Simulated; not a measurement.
# ε₂ of LiTaO₃ by PBE, LDA and r²SCAN

LiTaO₃ in the trigonal space group R3c, a = 5.154 Å and c = 13.783 Å. The same cell was run with PBE, LDA and r²SCAN on 6 × 6 × 6 k-points, from independent transitions between the bands. The plot shows ε₂ for a field along the optic axis.

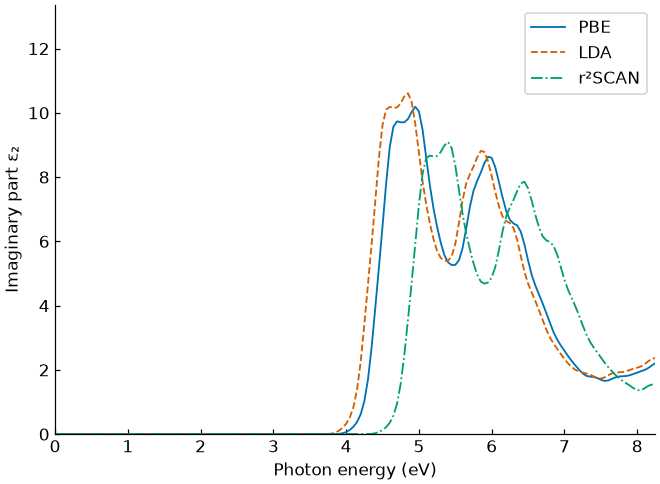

```
functional  smallest vertical gap (eV)  ε∞, field along the optic axis  one peak of ε₂ (eV)
       PBE                        3.93                            5.14                  5.0
       LDA                        3.80                            5.33                  4.8
    r²SCAN                        4.37                            4.65                  5.4
```

r²SCAN opens the widest vertical gap, 4.37 eV, 0.57 eV more than LDA, and has the lowest ε∞. Moved up by 0.55 eV, the curve of LDA stays within 14 % of the tallest peak from that of r²SCAN. Small bumps can be left over from the k-mesh. The attraction between electron and hole is left out; it would move strength to lower energies. Local fields are left out. All of these functionals as a rule give too small a gap. Spin–orbit coupling, sizeable for Ta, isn't included.

Unless a measurement is named, the values are calculated.

What the underlying runs cost (SCF and optical response, LiTaO3, 10 atoms, k-mesh 5×5×5, dense mesh 6×6×6), all on 4 threads of Intel Xeon Platinum 8488C (Sapphire Rapids), shared host:

| level | cutoff | wall time |
| --- | --- | --- |
| PBE | 420 eV | 32 s |
| LDA | 420 eV | 32 s |
| r2SCAN | 500 eV | 47 s |
